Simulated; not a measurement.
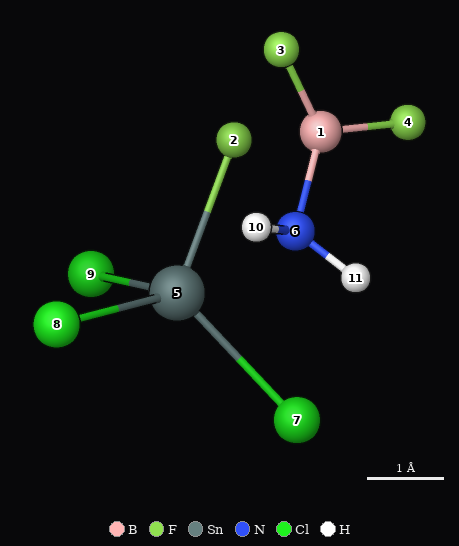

Figure 1. The input geometry (ball-and-stick view, seen at a tilt; atoms are numbered from 1 in the order of the input). Sticks mark near contacts. Bond lengths as drawn: B–F 1.32 Å, B–N 1.47 Å, Cl–Sn 2.31 to 2.33 Å, F–Sn 2.16 Å and H–N 1.01 Å.

Geometry relaxation, with input and output: SnBNH$_{2}$Cl$_{3}$F$_{3}$

SnBNH$_{2}$Cl$_{3}$F$_{3}$, computed with RKS PBE0-D4/def2-SVP.

The input holds or restrains some coordinates. Figures and captions count atoms from 1; the log counts them from 0 in places.

## The program's output
```
Functional definition: PBE0
  name "PBE0"
  cite "Adamo & Barone, J. Chem. Phys. 110, 6158 (1999) doi:10.1063/1.478522"
  cite "Perdew, Burke & Ernzerhof, Phys. Rev. Lett. 77, 3865 (1996) doi:10.1103/PhysRevLett.77.3865"
  parent pbe
  parameter a = 0.25
  parameter kappa = 0.804
  parameter beta = 0.06672455060314922
  exchange = (1 - a)*pbe_x(kappa = kappa, mu = beta*pi^2/3) + a*exact_x
  correlation = pbe_c(beta = beta)
1724 factors; integrals over basis functions are off by at most 3.8e-4 eV
mean field evaluation 1: about -53708.2312 eV, gradient 6.2e1 eV
mean field evaluation 2: about -53698.6051 eV, gradient 9.1e1 eV
mean field evaluation 4: about -53715.3890 eV, gradient 4.6e0 eV
mean field evaluation 8: about -53715.5348 eV, gradient 1.7e-1 eV
mean field evaluation 16: about -53715.5349 eV, gradient 7.0e-5 eV
mean field -53715.53489412 eV, -1974.0094976615 hartree, gradient 7.0e-5 eV, S^2 0.000000; 0 other end points of the search recorded, 0 dependent functions left out
the calculation of the forces begins
reference -53715.53492521 eV, -1974.0094988043 hartree; 57, 57 occupied and 103, 103 virtual orbitals, 1724 factors
relax step   1: F+E_penalty+E_count = -53715.89273663 eV  Δ(F+E_penalty+E_count) = +0.000e0 eV  max|allowed force component| = 5.061e-1 eV/Å  Δτ_max = 0.0000 Å  (29 SCF iters, accepted)
  distance B 0 - N 5 held at 1.470173 Å   reaction = -2.2652e-1 eV/Å
  distance F 1 - Sn 4 held at 2.156051 Å   reaction = +1.9433e0 eV/Å
  distance B 0 - F 1 held at 1.897550 Å   reaction = +5.9898e-1 eV/Å
  distance Sn 4 - N 5 held at 2.674151 Å   reaction = +1.0054e0 eV/Å
these checks for a lower state are left out or cut short: starts, cluster_reference, orbital_swaps, neighbouring_geometries, increment
1724 factors; integrals over basis functions are off by at most 3.9e-4 eV
mean field -53715.55555571 eV, -1974.0102569612 hartree, gradient 1.1e-5 eV, S^2 0.000000; 0 other end points of the search recorded, 0 dependent functions left out
the calculation of the forces begins
reference -53715.55558689 eV, -1974.0102581070 hartree; 57, 57 occupied and 103, 103 virtual orbitals, 1724 factors
relax step   2: F+E_penalty+E_count = -53715.91340375 eV  Δ(F+E_penalty+E_count) = -2.067e-2 eV  max|allowed force component| = 1.926e-1 eV/Å  Δτ_max = 0.0658 Å  (33 SCF iters, accepted)
  distance B 0 - N 5 held at 1.470173 Å   reaction = -3.9577e-1 eV/Å
  distance F 1 - Sn 4 held at 2.156051 Å   reaction = +1.8922e0 eV/Å
  distance B 0 - F 1 held at 1.897550 Å   reaction = +4.5294e-1 eV/Å
  distance Sn 4 - N 5 held at 2.674151 Å   reaction = +9.4564e-1 eV/Å
these checks for a lower state are left out or cut short: starts, cluster_reference, orbital_swaps, neighbouring_geometries, increment
1724 factors; integrals over basis functions are off by at most 3.9e-4 eV
mean field -53715.55932300 eV, -1974.0103954064 hartree, gradient 8.8e-6 eV, S^2 0.000000; 0 other end points of the search recorded, 0 dependent functions left out
the calculation of the forces begins
reference -53715.55935414 eV, -1974.0103965508 hartree; 57, 57 occupied and 103, 103 virtual orbitals, 1724 factors
relax step   3: F+E_penalty+E_count = -53715.91771484 eV  Δ(F+E_penalty+E_count) = -4.311e-3 eV  max|allowed force component| = 5.872e-2 eV/Å  Δτ_max = 0.0271 Å  (34 SCF iters, accepted)
  distance B 0 - N 5 held at 1.470173 Å   reaction = -4.6332e-1 eV/Å
  distance F 1 - Sn 4 held at 2.156051 Å   reaction = +1.9118e0 eV/Å
  distance B 0 - F 1 held at 1.897550 Å   reaction = +4.3305e-1 eV/Å
  distance Sn 4 - N 5 held at 2.674151 Å   reaction = +9.3195e-1 eV/Å
these checks for a lower state are left out or cut short: starts, cluster_reference, orbital_swaps, neighbouring_geometries, increment
1724 factors; integrals over basis functions are off by at most 3.9e-4 eV
mean field evaluation 32: about -53715.4463 eV, gradient 1.1e0 eV
mean field -53715.56024871 eV, -1974.0104294255 hartree, gradient 8.8e-6 eV, S^2 0.000000; 0 other end points of the search recorded, 0 dependent functions left out
the calculation of the forces begins
reference -53715.56027984 eV, -1974.0104305697 hartree; 57, 57 occupied and 103, 103 virtual orbitals, 1724 factors
relax step   4: F+E_penalty+E_count = -53715.91895191 eV  Δ(F+E_penalty+E_count) = -1.237e-3 eV  max|allowed force component| = 7.301e-2 eV/Å  Δτ_max = 0.0180 Å  (34 SCF iters, accepted)
  distance B 0 - N 5 held at 1.470173 Å   reaction = -4.5768e-1 eV/Å
  distance F 1 - Sn 4 held at 2.156051 Å   reaction = +1.9172e0 eV/Å
  distance B 0 - F 1 held at 1.897550 Å   reaction = +4.2764e-1 eV/Å
  distance Sn 4 - N 5 held at 2.674151 Å   reaction = +9.5845e-1 eV/Å
these checks for a lower state are left out or cut short: starts, cluster_reference, orbital_swaps, neighbouring_geometries, increment
1724 factors; integrals over basis functions are off by at most 3.9e-4 eV
mean field -53715.56120268 eV, -1974.0104644834 hartree, gradient 8.9e-6 eV, S^2 0.000000; 0 other end points of the search recorded, 0 dependent functions left out
the calculation of the forces begins
reference -53715.56123381 eV, -1974.0104656272 hartree; 57, 57 occupied and 103, 103 virtual orbitals, 1724 factors
relax step   5: F+E_penalty+E_count = -53715.91998458 eV  Δ(F+E_penalty+E_count) = -1.033e-3 eV  max|allowed force component| = 1.313e-2 eV/Å  Δτ_max = 0.0359 Å  (33 SCF iters, accepted)
```

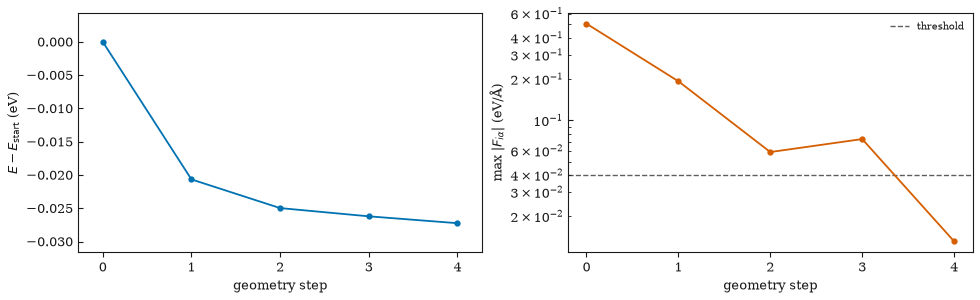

Figure 2. Progress of the restrained relaxation, step by step (the first geometry is step 0 here and step 1 in the log).

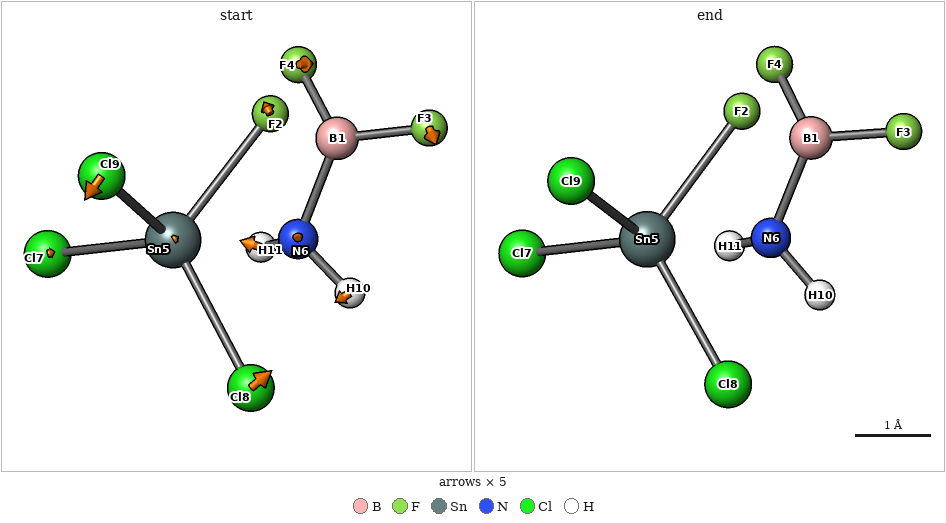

Figure 3. Before (left) and after (right) the restrained relaxation, at one scale (ball-and-stick view, seen at a tilt). The orange arrows give the displacements, magnified 5 times. The largest move after the best rigid fit is that of Cl9, 0.083 Å. Largest moves by element: Cl 0.083 Å, H 0.063 Å, F 0.058 Å, N 0.023 Å, Sn 0.019 Å, B 0.014 Å. Among the contacts that change: B1–F3 1.321 → 1.332 Å, Sn5–Cl7 2.326 → 2.318 Å, Sn5–Cl9 2.309 → 2.315 Å, N6–H10 1.011 → 1.017 Å. Among the angles that change: F2–Sn5–Cl9 92.4° → 94.6°, B1–N6–H10 113.8° → 115.9°. After 4 geometry steps the energy has fallen by 0.027 eV. The largest force component goes from 0.51 to 0.013 eV/Å. (Atoms are counted from 1 in the order of the input.)

```
  distance B 0 - N 5 held at 1.470173 Å   reaction = -3.8144e-1 eV/Å
  distance F 1 - Sn 4 held at 2.156051 Å   reaction = +1.9065e0 eV/Å
  distance B 0 - F 1 held at 1.897550 Å   reaction = +4.2715e-1 eV/Å
  distance Sn 4 - N 5 held at 2.674151 Å   reaction = +1.0052e0 eV/Å
1724 factors; integrals over basis functions are off by at most 3.9e-4 eV
mean field -53715.56120268 eV, -1974.0104644834 hartree, gradient 8.9e-6 eV, S^2 0.000000; 1 other end points of the search recorded, 0 dependent functions left out
the calculation of the forces begins
reference -53715.56123381 eV, -1974.0104656272 hartree; 57, 57 occupied and 103, 103 virtual orbitals, 1724 factors
Total energy: -53715.92001571 eV, -1974.0236506189 hartree
Atom 0 at    -1.349493    -0.565306    -0.710624 Å, force     0.255489    -0.550715    -0.080468 eV/Å
Atom 1 at     0.251517    -1.511892    -0.334542 Å, force     0.755997     1.545303     0.709131 eV/Å
Atom 2 at    -2.203748    -1.336499    -0.040269 Å, force    -0.003165    -0.007599     0.006035 eV/Å
Atom 3 at    -1.319689    -0.628876    -2.041160 Å, force    -0.002918    -0.004084    -0.006586 eV/Å
Atom 4 at     1.514315    -0.013897     0.565406 Å, force    -2.042786    -1.050108    -1.045949 eV/Å
Atom 5 at    -0.970894     0.716724    -0.098684 Å, force     1.036413     0.046171     0.409685 eV/Å
Atom 6 at     2.189196     1.679941    -0.865610 Å, force     0.000369     0.000510     0.002519 eV/Å
Atom 7 at     0.923925     0.604739     2.719904 Å, force    -0.001572    -0.000882     0.002074 eV/Å
Atom 8 at     3.340360    -1.419645     0.788628 Å, force    -0.001575     0.000879     0.000777 eV/Å
Atom 9 at    -1.469906     0.967076     0.751074 Å, force     0.002230     0.013128    -0.001536 eV/Å
Atom 10 at    -0.905584     1.507633    -0.734225 Å, force     0.001518     0.007398     0.004320 eV/Å
Dipole moment:     0.006361     0.740825     0.265824 e Å
```

## Trajectory as extended XYZ (Å, eV, eV/Å), 5 frames, from step=1 to step=5
```
11
Properties=species:S:1:pos:R:3:forces:R:3 step=1 energy=-53715.89274
B    -1.3417   -0.5544   -0.7143    0.6112  -0.6877   0.0091
F     0.2454   -1.5054   -0.2931    0.8600   1.5595   0.7034
F    -2.2018   -1.3457   -0.0976   -0.3879  -0.1464   0.3827
F    -1.2642   -0.6353   -2.0322    0.0371   0.1980  -0.5061
Sn    1.5296   -0.0026    0.5677   -2.1789  -0.9239  -0.9762
N    -0.9644    0.7155   -0.0768    0.8803  -0.1470   0.2456
Cl    2.2054    1.6946   -0.8720   -0.0367  -0.1253   0.0884
Cl    0.9675    0.6696    2.7231    0.0551  -0.0601  -0.1266
Cl    3.2950   -1.4798    0.7547    0.1132   0.0019   0.0370
H    -1.5090    0.9361    0.7460   -0.0672   0.0785   0.3259
H    -0.9618    1.5074   -0.7056    0.1137   0.2526  -0.1831
11
Properties=species:S:1:pos:R:3:forces:R:3 step=2 energy=-53715.91340
B    -1.3469   -0.5650   -0.7211    0.2928  -0.5362  -0.0765
F     0.2438   -1.5099   -0.2998    0.7185   1.5001   0.6384
F    -2.2301   -1.3317   -0.0919   -0.0729  -0.1137   0.1926
F    -1.3001   -0.6207   -2.0482    0.1060   0.0302  -0.1801
Sn    1.5219   -0.0092    0.5735   -2.0342  -1.0916  -1.0413
N    -0.9671    0.7079   -0.0911    0.9392   0.1087   0.4575
Cl    2.1953    1.6741   -0.8637    0.0187   0.0359  -0.0438
Cl    0.9785    0.6478    2.7254   -0.0361  -0.0004   0.0369
Cl    3.3356   -1.4362    0.7826   -0.0204   0.0189   0.0009
H    -1.4853    0.9362    0.7537    0.0204   0.0165   0.0327
H    -0.9456    1.5068   -0.7193    0.0678   0.0316  -0.0173
11
Properties=species:S:1:pos:R:3:forces:R:3 step=3 energy=-53715.91772
B    -1.3460   -0.5635   -0.7161    0.2128  -0.6259  -0.1318
F     0.2418   -1.5165   -0.3019    0.7393   1.5488   0.6474
F    -2.2273   -1.3367   -0.0831    0.0365   0.0163   0.0525
F    -1.2878   -0.6186   -2.0468    0.0447   0.0299   0.0072
Sn    1.5188   -0.0106    0.5642   -2.0354  -1.1028  -0.9885
N    -0.9731    0.7108   -0.0847    0.9602   0.1382   0.4045
Cl    2.1946    1.6696   -0.8778   -0.0036   0.0223  -0.0280
Cl    0.9564    0.6356    2.7156   -0.0128   0.0049   0.0353
Cl    3.3393   -1.4270    0.7831   -0.0192   0.0154  -0.0031
H    -1.4912    0.9458    0.7598    0.0587  -0.0044  -0.0256
H    -0.9254    1.5111   -0.7124    0.0189  -0.0429   0.0302
11
Properties=species:S:1:pos:R:3:forces:R:3 step=4 energy=-53715.91895
B    -1.3472   -0.5623   -0.7169    0.2264  -0.6363  -0.1148
F     0.2410   -1.5167   -0.3076    0.7704   1.5454   0.6744
F    -2.2199   -1.3379   -0.0723    0.0487   0.0607  -0.0184
F    -1.2884   -0.6206   -2.0485   -0.0026   0.0216   0.0730
Sn    1.5151   -0.0134    0.5673   -2.0497  -1.0653  -1.0247
N    -0.9727    0.7140   -0.0905    0.9733   0.1166   0.4227
Cl    2.1789    1.6678   -0.8828    0.0066   0.0054  -0.0003
Cl    0.9452    0.6240    2.7217   -0.0061  -0.0008  -0.0014
Cl    3.3402   -1.4219    0.7849   -0.0059   0.0058   0.0008
H    -1.4750    0.9529    0.7623    0.0277  -0.0063  -0.0475
H    -0.9172    1.5140   -0.7178    0.0113  -0.0468   0.0363
11
Properties=species:S:1:pos:R:3:forces:R:3 step=5 energy=-53715.91999
B    -1.3495   -0.5653   -0.7106    0.2555  -0.5507  -0.0805
F     0.2515   -1.5119   -0.3345    0.7560   1.5453   0.7091
F    -2.2037   -1.3365   -0.0403   -0.0032  -0.0076   0.0060
F    -1.3197   -0.6289   -2.0412   -0.0029  -0.0041  -0.0066
Sn    1.5143   -0.0139    0.5654   -2.0428  -1.0501  -1.0459
N    -0.9709    0.7167   -0.0987    1.0364   0.0462   0.4097
Cl    2.1892    1.6799   -0.8656    0.0004   0.0005   0.0025
Cl    0.9239    0.6047    2.7199   -0.0016  -0.0009   0.0021
Cl    3.3404   -1.4196    0.7886   -0.0016   0.0009   0.0008
H    -1.4699    0.9671    0.7511    0.0022   0.0131  -0.0015
H    -0.9056    1.5076   -0.7342    0.0015   0.0074   0.0043
```

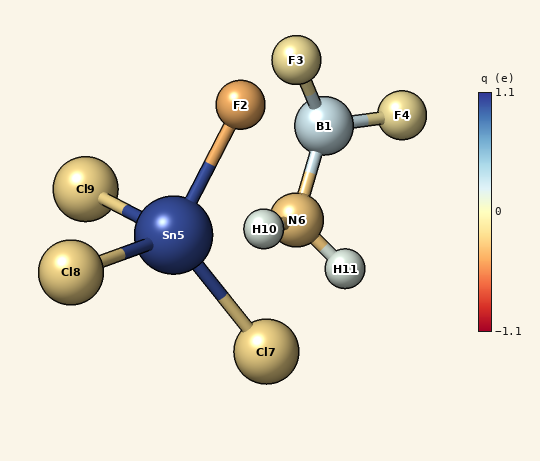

Figure 4. Mulliken charges, as the colour of each atom (ball-and-stick view, seen at a tilt; atoms are numbered from 1 in the order of the input). By element: B +0.27, F −0.40 to −0.13, Sn +1.00, N −0.28, Cl −0.22 to −0.21 and H +0.16 e.

This output came from the following input.

## Input
```yaml
crystal:
  periodic: [false, false, false]
  atoms:
    - {symbol: B, position_ang: [-1.341700, -0.554400, -0.714300]}
    - {symbol: F, position_ang: [0.245400, -1.505400, -0.293100]}
    - {symbol: F, position_ang: [-2.201800, -1.345700, -0.097600]}
    - {symbol: F, position_ang: [-1.264200, -0.635300, -2.032200]}
    - {symbol: Sn, position_ang: [1.529600, -0.002600, 0.567700]}
    - {symbol: N, position_ang: [-0.964400, 0.715500, -0.076800]}
    - {symbol: Cl, position_ang: [2.205400, 1.694600, -0.872000]}
    - {symbol: Cl, position_ang: [0.967500, 0.669600, 2.723100]}
    - {symbol: Cl, position_ang: [3.295000, -1.479800, 0.754700]}
    - {symbol: H, position_ang: [-1.509000, 0.936100, 0.746000]}
    - {symbol: H, position_ang: [-0.961800, 1.507400, -0.705600]}
basis:
  gaussian: {orbitals: def2-SVP}
hamiltonian: {xc: pbe0, dispersion: d4}
relax: {f_tol: 0.04, max_steps: 150, escape_saddle: false, constraints: [{distance: [0, 5]}, {distance: [1, 4]}, {distance: [0, 1]}, {distance: [4, 5]}]}
```

Command:
```bash
dft run in.yaml --threads 4 --pin off --events-out ev --progress --plain --max-ram 66560MiB --backend cuda --devices 0, --max-vram 37GiB
```

## Summary

```csv
quantity,value
outcome,converged under the restraints of the input
total energy,−53715.9200 eV
mean-field energy,−53715.5612 eV
dispersion energy,−0.3588 eV
SCF solution under orbital rotations,stable
"largest force (length of the vector) at the end, held atoms and coordinates included",2.524 eV/Å
dipole moment,3.78 D
hardware,"4 CPU threads, shared host"
wall time,24 s (CPU time 36 s)
peak memory,0.9 GiB
```

Hardware: one NVIDIA H100 GPU, with 4 threads of AMD EPYC 7R13. The machine and GPU were shared, and the program was a development build.
